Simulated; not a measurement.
# Charge states of V_Cs in Cs₂HfF₆

A Cs vacancy (V_Cs) in Cs₂HfF₆ (P3̄m1), in a supercell of 216 atoms. The total energies were computed with r²SCAN. Formation energies are given with chemical potentials of the pure elements. For Cs this is the Cs-rich limit, where the defect costs the most; other conditions shift all charge states alike. The solid line is the lowest formation energy, dotted lines continue each charge state, and the slope is the charge.

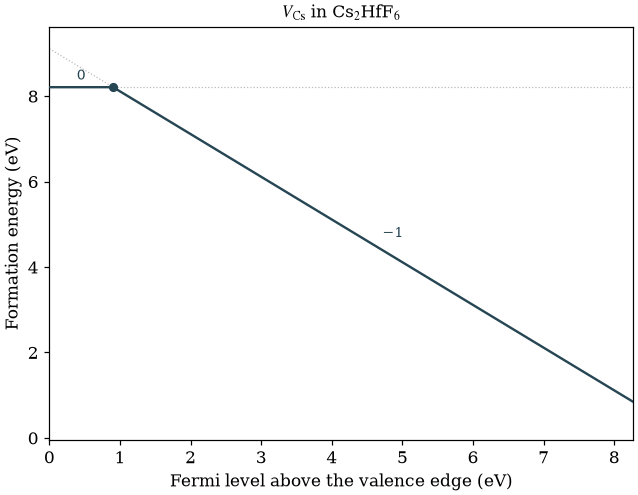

## Read from the plot

1. Which charge state is the lowest with the Fermi level 5.0 eV above the valence edge, and what does the defect cost there?
2. Where is the level ε(0/−1)?
3. Does it act as a donor or an acceptor when the Fermi level is in the middle of the gap?

## Answers

1. −1, at 4.11 eV.
2. 0.90 eV above the valence edge, which is 7.37 eV below the conduction edge.
3. As an acceptor: it is negatively charged.

Charge states from 0 to −1 were run. Charged states carry corrections for the periodic images and the potential's zero, of up to 0.65 eV. The gap is 8.27 eV in r²SCAN, as a rule still less than the measured one. Whether Cs₂HfF₆ takes this structure at room conditions isn't tested here.

Wall times in the study that this comes from, which may hold more runs than are used here, on shared hosts:

| run | level | formula | atoms | charge | k-mesh | cutoff | hardware | runs | wall time |
| --- | --- | --- | --- | --- | --- | --- | --- | --- | --- |
| cell relaxation | r2SCAN | Cs2HfF6 | 9 | 0 | 5×5×6 | 500 eV | 32 threads of Arm Neoverse V2 | 1 | 6.3 s |
| relaxation of atoms | r2SCAN | Cs2HfF6 | 216 | 0 | 1×1×1 | 500 eV | 1 × NVIDIA GB200 (shared by up to 2 runs) with 32 threads of Arm Neoverse V2 | 2 | 7.1 to 16 s each |
| SCF | r2SCAN | Cs47Hf24F144 | 215 | -1 | 1×1×1 | 500 eV | 1 × NVIDIA GB200 (shared by up to 2 runs) with 32 threads of Arm Neoverse V2 | 1 | 5.6 s |
| SCF | r2SCAN, spin-polarised | Cs47Hf24F144 | 215 | 0 | 1×1×1 | 500 eV | 1 × NVIDIA GB200 (shared by up to 2 runs) with 32 threads of Arm Neoverse V2 | 1 | 26 s |
| SCF and bands | r2SCAN | Cs2HfF6 | 18 | 0 | 2×2×3 | 500 eV | 32 threads of Arm Neoverse V2 | 1 | 33 s |
| place-levels (post-processing) | r2SCAN | Cs47Hf24F144 | 215 | 0 | – | – | 32 threads of Arm Neoverse V2 | 1 | 0.16 s |

Each time is that of one step. Some steps read the files of earlier runs, which need not all be listed here.
